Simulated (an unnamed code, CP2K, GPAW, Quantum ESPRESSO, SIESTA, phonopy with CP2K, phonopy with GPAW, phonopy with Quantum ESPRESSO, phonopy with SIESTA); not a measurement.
# Zr (Zirconium): modes at Γ in several programs

Aim: the zone-centre modes of Zr (Zirconium) from the forces on displaced atoms, in more than one program.

Main program and level: unnamed code; DFT PBE, scalar-relativistic, plane waves, PAW (first level).

**1. Set-up**

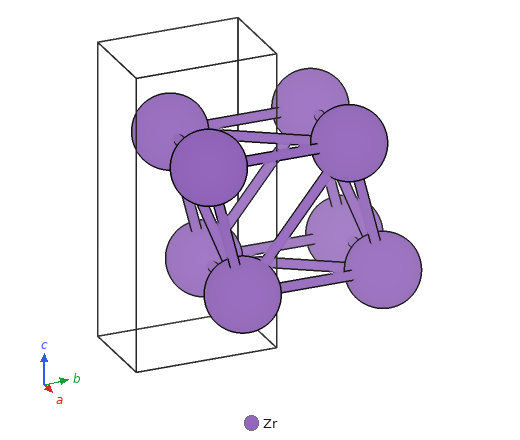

The cell as given, slightly off an axis (zirconium purple). 2×2×1 cells are drawn.

As a file:

```cif
data_structure
_symmetry_space_group_name_H-M 'P6_3/mmc'
_symmetry_Int_Tables_number 194
_cell_length_a 3.2320
_cell_length_b 3.2320
_cell_length_c 5.1470
_cell_angle_alpha 90.000
_cell_angle_beta 90.000
_cell_angle_gamma 120.000
_cell_volume 46.56
loop_
_atom_site_label
_atom_site_type_symbol
_atom_site_symmetry_multiplicity
_atom_site_Wyckoff_symbol
_atom_site_fract_x
_atom_site_fract_y
_atom_site_fract_z
_atom_site_occupancy
Zr1 Zr 2 c 0.33333 0.66667 0.25000 1
```

**2. A first look**

A cheap run with smearing and empty bands tells whether the crystal has a gap, which sets the smearing width and the k meshes later on.

File input.yaml:

```yaml
crystal:
  lattice:
    - [3.232, 0.0, 0.0]
    - [-1.616, 2.79899411, 0.0]
    - [0.0, 0.0, 5.147]
  atoms:
    - { symbol: Zr, position: [0.33333333, 0.66666667, 0.25] }
    - { symbol: Zr, position: [0.66666667, 0.33333333, 0.75] }
kpoints:
  mp_grid: { grid: [6, 6, 4] }
hamiltonian:
  xc: pbe
scf:
  occupations: { method: gaussian, width: 0.1 }
output:
  forces: true
  stress: true
  eigenvalues: true
```

Run with:

```console
> dft run input.yaml --threads 4 --pin off --max-ram 9216MiB --backend cpu --events-out ev --progress --plain --runs-dir out
```

Numbers of over 12 decimals in the logs are rounded to 6 here.

Log:

```text
Engine: dft, x86_64-unknown-linux-gnu
Pseudopotentials: kind: paw
Pseudopotential: Zr, paw, valence charge 12, recommended cutoff 420 eV (normal), Zr.paw
Functional definition: PBE
  parameter kappa = 0.804
  parameter beta = 0.066725
  exchange = pbe_x(kappa = kappa, mu = beta*pi^2/3)
  correlation = pbe_c(beta = beta)
Crystal: 2 atoms, lattice volume = 46.562 Å³
Basis set: ecut = 420 eV, 929 PW (Γ), exchange–correlation on 48×48×72 points (8 copies of the dense FFT grid, shifted against one another)
Bands: 16, of which v1, the nominal top of the filled ones, is band 12 counted from 1 (11 counted from 0)
Symmetry: 24 space group operations
Space group: P63/mmc (ITA 194), of the structure as read, at distance tolerance 3.6e-5 Å
k-points: 21 of 144
Non-local potential: Zr, projectors of the file, l = 0: 3, l = 1: 2, l = 2: 2, l = 3: 2
[...]
E_aug_tail   = 0.000049  (compensation charges beyond the density's cutoff)
  E_ewald      = -2097.145898
  E_smearing   = -0.012476  (= −TS)
  E_closure    = 0.000000  (closes the sum)
  Σ components = -8367.668022   (vs F -8367.668022, Δ=0.00e0)
--- Forces (eV/Å), atoms counted from 1 ---
  atom   1  Zr     0.00000000    -0.00000000    -0.00000000
  atom   2  Zr     0.00000000     0.00000000     0.00000000
  max |Σ_I F_I| component: 2.78e-17 eV/Å
--- Stress (GPa, compression-positive) ---
       -0.023110       0.000000       0.000000
       -0.000000      -0.023110      -0.000000
        0.000000      -0.000000       0.787766
  P = ⅓ Tr σ = 0.2472 GPa (2.472 kbar)
--- Band table (eV; the first three rows and the last of 21) ---
  k-point 0: bands = [... 8 lower, 8.3582, 10.9778, 14.8734, 14.8734, 15.0186, 15.1782, 15.5670, 15.5670]
  k-point 1: bands = [... 8 lower, 8.8647, 10.8899, 14.4246, 14.6442, 14.7011, 14.7011, 15.2320, 15.2320]
  k-point 2: bands = [... 8 lower, 10.0668, 10.0668, 14.0479, 14.0479, 14.7770, 14.7770, 14.7770, 14.7770]
  k-point 20: bands = [... 8 lower, 12.5658, 12.5658, 12.7363, 12.7363, 13.9755, 13.9755, 16.0499, 16.0499]
[key lines of the parts left out:]
SCF converged after 6 iterations
Free energy (F): -8367.668022 eV
Fermi energy:    14.059602 eV
```

The job ended after 0.32 s (4 threads of Intel Xeon Platinum 8488C (Sapphire Rapids), shared host; peak memory 0.37 GiB).

Worked out from the results:

- pressure: 0.2472 GPa
- volume per atom: 23.28 Å³
- gap on the k-mesh: 0 eV

No gap opens on this mesh, so smearing is kept; the start stands at 0.25 GPa.

**3. Relaxing the cell and atoms**

Harmonic phonons need atoms free of forces, and the cell at zero pressure is wanted, so the reference level first brings cell and atoms to rest.

input.yaml, the sections that differ from step 2:

```yaml
kpoints:
  mp_grid: { grid: [15, 15, 8] }
output:
  forces: true
  stress: true
  eigenvalues: true
  write_density: true
  write_potential: true
  elf: true
  volumetric_format: npy
relax:
  adjacent_minimum: "off"
  f_tol: 0.005
  max_steps: 80
  cell: { stress_tol: 0.05 }
# crystal, hamiltonian, scf: as in step 2
```

Log:

```text
[...]
Crystal: 2 atoms, lattice volume = 46.562 Å³
Basis set: ecut = 420 eV, 929 PW (Γ), exchange–correlation on 48×48×72 points (8 copies of the dense FFT grid, shifted against one another)
Bands: 16, of which v1, the nominal top of the filled ones, is band 12 counted from 1 (11 counted from 0)
Symmetry: 24 space group operations
[...]
k-points: 135 of 1800
[...]
SCF iter   1: F=—  HF=-8367.676491 eV  |F-HF|=—  |Δ(HF+E_count)|=         —  Δρ=3.14e-3  dr2=1.97e-3  ethr=1.77e-3  ⟨swp⟩=4.8  Hψ=9150  notcnv=0
[...]
SCF iter   6: F=-8367.676015 eV  HF=-8367.676015 eV  |F-HF|=1.10e-9  |Δ(HF+E_count)|=   1.20e-8  Δρ=2.85e-6  dr2=2.91e-9  ethr=2.53e-10  ⟨swp⟩=5.0  Hψ=11946  notcnv=0
SCF 1 converged in 6 iterations: F = -8367.676015 eV  dr2 = 2.91e-9
[...]
relax step   1: F+E_penalty+E_count = -8367.67601546 eV  Δ(F+E_penalty+E_count) = +0.000e0 eV  max|allowed force component| = 8.211e-17 eV/Å  Δτ_max = 0.0000 Å  P = +0.451 GPa  Ω = 46.562 Å³  (6 SCF iters, dr2 threshold 1.00e-7 eV, accepted)
[...]
relax step   2: F+E_penalty+E_count = -8367.67602531 eV  Δ(F+E_penalty+E_count) = -9.847e-6 eV  max|allowed force component| = 4.742e-17 eV/Å  Δτ_max = 0.0000 Å  P = -0.534 GPa  Ω = 47.036 Å³  energy of the carried Pulay correction = -5.443e-5 eV  (3 SCF iters, dr2 threshold 2.00e-7 eV, accepted)
[...]
relax step   4: F+E_penalty+E_count = -8367.67652702 eV  Δ(F+E_penalty+E_count) = -2.526e-5 eV  max|allowed force component| = 7.401e-17 eV/Å  Δτ_max = 0.0000 Å  P = -0.028 GPa  Ω = 46.785 Å³  stress off target by 4.86e-2 GPa  SCF on the basis re-selected at this cell (its energy is not comparable with the rows above)  (4 SCF iters)
basis re-selected at this cell: Δ(F+E_penalty+E_count) = -2.526e-5 eV, ΔP = +0.000 GPa vs the last step (what re-selecting the basis moved, of the pressure what is left beyond the Pulay correction that the steps carried, after the strain that the cell walked since its last selection, with what the two solves' SCF thresholds leave and, on support functions, any second-order correction that the steps lacked; it is no m [...]
SCF converged after 4 iterations
Free energy (F): -8367.676527 eV
[...]
Internal energy: -8367.666619 eV  (E = F + TS)
E sigma→0 (E₀):  -8367.671573 eV
Entropy (-TS):   -0.009908 eV (-4.954 meV/atom)
Fermi energy:    13.948985 eV
[...]
--- Stress (GPa, compression-positive) ---
       -0.048607       0.000000      -0.000000
        0.000000      -0.048607       0.000000
       -0.000000       0.000000       0.014440
  P = ⅓ Tr σ = -0.0276 GPa (-0.276 kbar)
--- Band table (eV; the first three rows and the last of 135) ---
  k-point 0: bands = [... 8 lower, 8.2889, 10.9115, 14.7977, 14.7977, 14.9052, 15.0513, 15.4771, 15.4771]
  k-point 1: bands = [... 8 lower, 8.4184, 10.9004, 14.7310, 14.7310, 14.8049, 14.8128, 15.3809, 15.3809]
  k-point 2: bands = [... 8 lower, 8.7895, 10.8139, 14.3160, 14.5392, 14.6340, 14.6340, 15.1527, 15.1527]
  k-point 134: bands = [... 8 lower, 12.5003, 12.5003, 12.6644, 12.6644, 13.8942, 13.8942, 15.9513, 15.9513]
--- Relaxed structure (3 steps of the walk, 3 accepted, 1 SCFs on fresh bases) ---
  F+E_penalty+E_count = -8367.67652702 eV   max|allowed force component| = 7.401e-17 eV/Å   (the final SCF, on the basis selected at the relaxed cell)
  cell:  # Å, volume = 46.7845 Å³
    - [3.232790, 0.0, 0]
    - [-1.616395, 2.799678, 2.3524007128261114e-19]
    - [0, 4.3257706175247075e-19, 5.169120]
  atoms:
    - { symbol: Zr, position: [0.333333, 0.666667, 0.250000] }
    - { symbol: Zr, position: [0.666667, 0.333333, 0.750000] }
```

Wall time 4.1 s (4 threads); peak memory 0.46 GiB.

The steps of the relaxation:

| step | energy less that of the first step (eV) | largest force component (eV/Å) | pressure (GPa) | volume (Å³) |
| --- | --- | --- | --- | --- |
| 1 | 0.0000 | 0.0000 | 0.45 | 46.56 |
| 2 | 0.0000 | 0.0000 | -0.53 | 47.04 |
| 3 | -0.0005 | 0.0000 | -0.03 | 46.78 |
| 4* | -0.0005 | 0.0000 | -0.03 | 46.78 |

Relaxation steps marked * repeat the geometry before them on a plane-wave basis chosen anew for their cell, so energy and pressure can jump there.

Forces are held to the 24 operations that the run works with; a distortion that breaks them can't arise in this run.

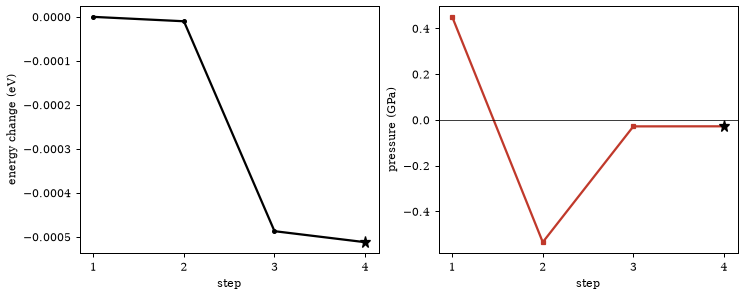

Energy and pressure along the relaxation. Stars mark steps on a basis chosen anew.

| conventional cell, symmetrised | before | after | change |
| --- | --- | --- | --- |
| a (Å) | 3.232 | 3.233 | +0.0 % |
| b (Å) | 3.232 | 3.233 | +0.0 % |
| c (Å) | 5.147 | 5.169 | +0.4 % |
| volume (Å³/atom) | 23.28 | 23.39 | +0.5 % |

The relaxed structure:

```xyz
2
Lattice="3.2328 0.0000 0.0000 -1.6164 2.7997 0.0000 0.0000 0.0000 5.1691" Properties=species:S:1:pos:R:3 pbc="T T T"
Zr    0.0000    1.8665    1.2923
Zr    1.6164    0.9332    3.8768
```

Worked out from the results:

```
pressure        : -0.02759 GPa
volume per atom : 23.39 Å³
```

**4. Tight relaxation**

Linear response wants forces and stress near zero, so the relaxation is tightened. Mesh or smearing change with it, which can move the cell a little.

File input.yaml:

```yaml
crystal:
  lattice:
    - [3.2327898637, 0.0, 0.0]
    - [-1.6163949318, 2.799678147, 0.0]
    - [0.0, 0.0, 5.1691199837]
  atoms:
    - { symbol: Zr, position: [0.3333333333, 0.6666666667, 0.25] }
    - { symbol: Zr, position: [0.6666666667, 0.3333333333, 0.75] }
kpoints:
  mp_grid: { grid: [15, 15, 8] }
hamiltonian:
  xc: pbe
scf:
  occupations: { method: methfessel_paxton, width: 0.15 }
output:
  forces: true
  stress: true
  eigenvalues: true
relax:
  adjacent_minimum: "off"
  f_tol: 0.001
  max_steps: 60
  cell: { stress_tol: 0.01 }
```

Log:

```text
[...]
Crystal: 2 atoms, lattice volume = 46.785 Å³
Basis set: ecut = 420 eV, 941 PW (Γ), exchange–correlation on 48×48×72 points (8 copies of the dense FFT grid, shifted against one another)
Bands: 16, of which v1, the nominal top of the filled ones, is band 12 counted from 1 (11 counted from 0)
Symmetry: 24 space group operations
[...]
k-points: 135 of 1800
[...]
SCF iter   1: F=—  HF=-8367.671339 eV  |F-HF|=—  |Δ(HF+E_count)|=         —  Δρ=3.27e-3  dr2=2.31e-3  ethr=1.77e-3  ⟨swp⟩=4.7  Hψ=8943  notcnv=0
[...]
SCF iter   5: F=-8367.670753 eV  HF=-8367.670753 eV  |F-HF|=5.51e-9  |Δ(HF+E_count)|=   3.85e-7  S|Δr|=    0.00e0  Δρ=1.34e-5  dr2=5.16e-8  ethr=4.17e-10  ⟨swp⟩=3.0  Hψ=8699  notcnv=0
SCF 1 converged in 5 iterations: F = -8367.670753 eV  dr2 = 5.16e-8
[...]
relax step   1: F+E_penalty+E_count = -8367.67075256 eV  Δ(F+E_penalty+E_count) = +0.000e0 eV  max|allowed force component| = 5.089e-17 eV/Å  Δτ_max = 0.0000 Å  P = -0.034 GPa  Ω = 46.785 Å³  (5 SCF iters, dr2 threshold 1.00e-7 eV, accepted)
[...]
relax step   2: F+E_penalty+E_count = -8367.67075924 eV  Δ(F+E_penalty+E_count) = -6.676e-6 eV  max|allowed force component| = 3.701e-17 eV/Å  Δτ_max = 0.0000 Å  P = +0.036 GPa  Ω = 46.748 Å³  energy of the carried Pulay correction = +4.024e-6 eV  (3 SCF iters, dr2 threshold 6.38e-9 eV, accepted)
[...]
relax step   4: F+E_penalty+E_count = -8367.67075780 eV  Δ(F+E_penalty+E_count) = +1.518e-6 eV  max|allowed force component| = 6.939e-17 eV/Å  Δτ_max = 0.0000 Å  P = +0.002 GPa  Ω = 46.765 Å³  stress off target by 4.51e-3 GPa  SCF on the basis re-selected at this cell (its energy is not comparable with the rows above)  (5 SCF iters)
basis re-selected at this cell: Δ(F+E_penalty+E_count) = +1.518e-6 eV, ΔP = +0.000 GPa vs the last step (what re-selecting the basis moved, of the pressure what is left beyond the Pulay correction that the steps carried, after the strain that the cell walked since its last selection, with what the two solves' SCF thresholds leave and, on support functions, any second-order correction that the steps lacked; it is no m [...]
SCF converged after 5 iterations
Stability not checked: this state was not tested for a lower state beside it, because cold or Methfessel-Paxton smearing, or corrected tetrahedra, fill the levels in a way that the test cannot read (fill_not_monotonic; see scf.lower_state_search)
Free energy (F): -8367.670758 eV
[...]
Internal energy: -8367.672782 eV  (E = F + TS)
E sigma→0 (E₀):  -8367.671264 eV
Entropy (-TS):   0.002024 eV (1.012 meV/atom)
Fermi energy:    13.965717 eV
Step filling:    the computed levels leave a gap of 0.0158 eV = 0.1 smearing widths at the electron count; against every level under it full and every level over it empty, smearing changes F+E_penalty+E_count by +0.934 meV and its σ→0 estimate by +0.429 meV
[...]
--- Stress (GPa, compression-positive) ---
        0.000434       0.000000       0.000000
       -0.000000       0.000434       0.000000
        0.000000       0.000000       0.004513
  P = ⅓ Tr σ = 0.0018 GPa (0.018 kbar)
--- Band table (eV; the first three rows and the last of 135) ---
  k-point 0: bands = [... 8 lower, 8.2949, 10.9171, 14.8056, 14.8056, 14.9070, 15.0549, 15.4843, 15.4843]
  k-point 1: bands = [... 8 lower, 8.4244, 10.9060, 14.7392, 14.7392, 14.8069, 14.8166, 15.3883, 15.3883]
  k-point 2: bands = [... 8 lower, 8.7954, 10.8193, 14.3201, 14.5417, 14.6426, 14.6426, 15.1606, 15.1606]
  k-point 134: bands = [... 8 lower, 12.5060, 12.5060, 12.6707, 12.6707, 13.9020, 13.9020, 15.9574, 15.9574]
--- Relaxed structure (3 steps of the walk, 3 accepted, 1 SCFs on fresh bases) ---
[...]
cell:  # Å, volume = 46.7649 Å³
    - [3.231781, -2.8858518443661716e-11, 0.0]
    - [-1.615890, 2.798804, 0.0]
    - [0.0, 0.0, 5.170179]
  atoms:
    - { symbol: Zr, position: [0.333333, 0.666667, 0.250000] }
    - { symbol: Zr, position: [0.666667, 0.333333, 0.750000] }
```

Run time: 3.5 s. Hardware: 4 threads; peak memory 0.48 GiB.

Little changed from the start: no atom moved by 0.005 Å and no cell edge by 0.1 %.

Worked out from the results:

```
pressure        : 0.001793 GPa
volume per atom : 23.38 Å³
```

The pressure is down to 0.002 GPa, small enough for phonons.

**5. Reference phonons by linear response**

Linear response needs no supercell and no finite shift, so it serves as the reference.

File input.yaml:

```yaml
crystal:
  lattice:
    - [3.2317805791, 0.0, 0.0]
    - [-1.6158902895, 2.798804081, 0.0]
    - [0.0, 0.0, 5.1701785467]
  atoms:
    - { symbol: Zr, position: [0.3333333333, 0.6666666667, 0.25] }
    - { symbol: Zr, position: [0.6666666667, 0.3333333333, 0.75] }
kpoints:
  mp_grid: { grid: [15, 15, 8] }
hamiltonian:
  xc: pbe
scf:
  occupations: { method: fermi_dirac, width: 0.1 }
output:
  eigenvalues: true
phonons:
  method: dfpt
```

Log:

```text
zone centre: on kpoints.mp_grid the ground state, and the responses unless they are solved on pairs of k-points, stand on 320 of the mesh's 1800 k-points, reduced under 4 symmetry operations, with k and −k counted as one. Each operation leaves every solved displacement unchanged or reverses it
[...]
Crystal: 2 atoms, lattice volume = 46.765 Å³
Basis set: ecut = 420 eV, 941 PW (Γ), exchange–correlation on 48×48×72 points (8 copies of the dense FFT grid, shifted against one another)
Bands: 16, of which v1, the nominal top of the filled ones, is band 12 counted from 1 (11 counted from 0)
Symmetry: 24 space group operations
k-points: 320 of 1800 (irreducible under 4 space group operations, time reversal used)
[...]
SCF iter   1: F=—  HF=-8367.706056 eV  |F-HF|=—  |Δ(HF+E_count)|=         —  Δρ=2.73e-3  dr2=1.33e-3  ethr=1.77e-3  ⟨swp⟩=5.0  Hψ=47658  notcnv=0
automatic band count: the SCF goes on with 20 bands, as 16 were too few: they end inside the smearing window of the response
[...]
SCF iter   2: F=—  HF=-8367.705264 eV  |F-HF|=—  |Δ(HF+E_count)|=   7.92e-4  Δρ=1.66e-3  dr2=5.34e-4  ethr=5.53e-6  ⟨swp⟩=2.9  Hψ=12581  notcnv=0
[...]
SCF iter   9: F=-8367.705590 eV  HF=-8367.705590 eV  |F-HF|=1.82e-12  |Δ(HF+E_count)|=  5.46e-12  Δρ=3.24e-8  dr2=2.10e-13  ethr=1.00e-12  ⟨swp⟩=6.2  Hψ=22361  notcnv=0
SCF 1 converged in 9 iterations: F = -8367.705590 eV  dr2 = 2.10e-13
[...]
DFPT response loops at Γ: preconditioner auto → Kerker (q_TF=auto, 2.441 Å⁻¹) (partly filled bands, converged f_vac=0.000); β = 1.00, the filter's whole step (`scf.mixing.beta` (0.50) is not read by the response loops under this deck's `scf.mixing.preconditioner`; to damp them name `kerker` or `kerker_dos`, under which they read `scf.mixing.beta`, and type it under 1.00, their step now; both keys bind the ground state too); Broyden in place of MSR1
SCF converged after 9 iterations
Free energy (F): -8367.705590 eV
[...]
Internal energy: -8367.635795 eV  (E = F + TS)
E sigma→0 (E₀):  -8367.670693 eV
Entropy (-TS):   -0.069795 eV (-34.898 meV/atom)
Fermi energy:    13.909920 eV
[...]
--- Band table (eV; the first three rows and the last of 320) ---
  k-point 0: bands = [... 8 lower, 8.2948, 10.9161, 14.8045, 14.8045, 14.9115, 15.0583, 15.4829, 15.4829, ... 4 higher]
  k-point 1: bands = [... 8 lower, 8.4243, 10.9049, 14.7384, 14.7384, 14.8113, 14.8201, 15.3871, 15.3871, ... 4 higher]
  k-point 2: bands = [... 8 lower, 8.7952, 10.8181, 14.3240, 14.5459, 14.6423, 14.6423, 15.1599, 15.1599, ... 4 higher]
  k-point 319: bands = [... 8 lower, 11.6754, 11.6754, 13.2920, 13.2920, 13.9588, 13.9588, 15.7694, 15.7694, ... 4 higher]
--- Phonons (Γ-DFPT): 2 representative perturbations + reference, on 320 of 1800 k-points (Σ response iterations 6) ---
  k mesh reduced under 4 symmetry operations, with k and −k counted as one. Each operation leaves every solved displacement unchanged or reverses it
  ASR residual: 8.938e-4 → 0.000e0 eV/Å²; symmetrization residual: 2.452e-10 eV/Å²
  ASR residual per site (eV/Å²): 8.94e-4 8.94e-4
  Γ frequencies (cm⁻¹): 0.00 0.00 0.00 70.63 70.63 154.73
  non-analytic LO–TO correction: not included (Born effective charges unavailable; polar crystals: no LO–TO splitting at Γ)
```

Elapsed: 13 s, on 4 threads; peak memory 1.2 GiB.

Numbers from this step:

| Item | Value |
| --- | --- |
| sum-rule residual before enforcement | 8.94e-4 eV/Å² |
| highest optical zone-centre mode (no LO-TO term) | 154.7 cm⁻¹ |
| lowest optical zone-centre mode | 70.63 cm⁻¹ |

No LO-TO term; unit eigenvectors of the mass-weighted matrix. Modes at Γ:

| mode | frequency (cm⁻¹) |
| --- | --- |
| 1 | 0.0 |
| 2 | 0.0 |
| 3 | 0.0 |
| 4 | 70.6 |
| 5 | 70.6 |
| 6 | 154.7 |

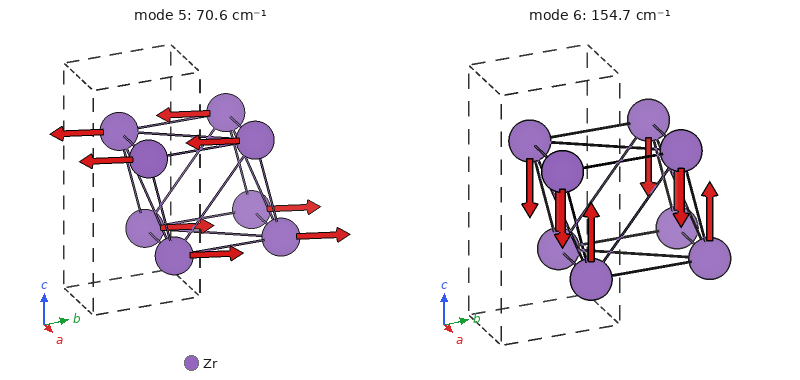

Displacement patterns of modes 5 and 6 at Γ; arrows are exaggerated. 2×2×1 cells are drawn.

The lowest optical mode at Γ lies at 71 cm⁻¹.

(Continued in part 2 of 3.)

[Host names and launcher messages were left out of these logs when they were recorded.]

[Logs are printed without paths, hosts, clocks, repeated set-up lines and the standing remarks that a program may print on its own settings, such as how far it seeks lower states.]

[Hosts, paths, dates, database ids (printed as entryN), source tags and the programs' standing remarks are cut or masked in the printed files.]

[This study's Quantum ESPRESSO runs used version 7.5.]
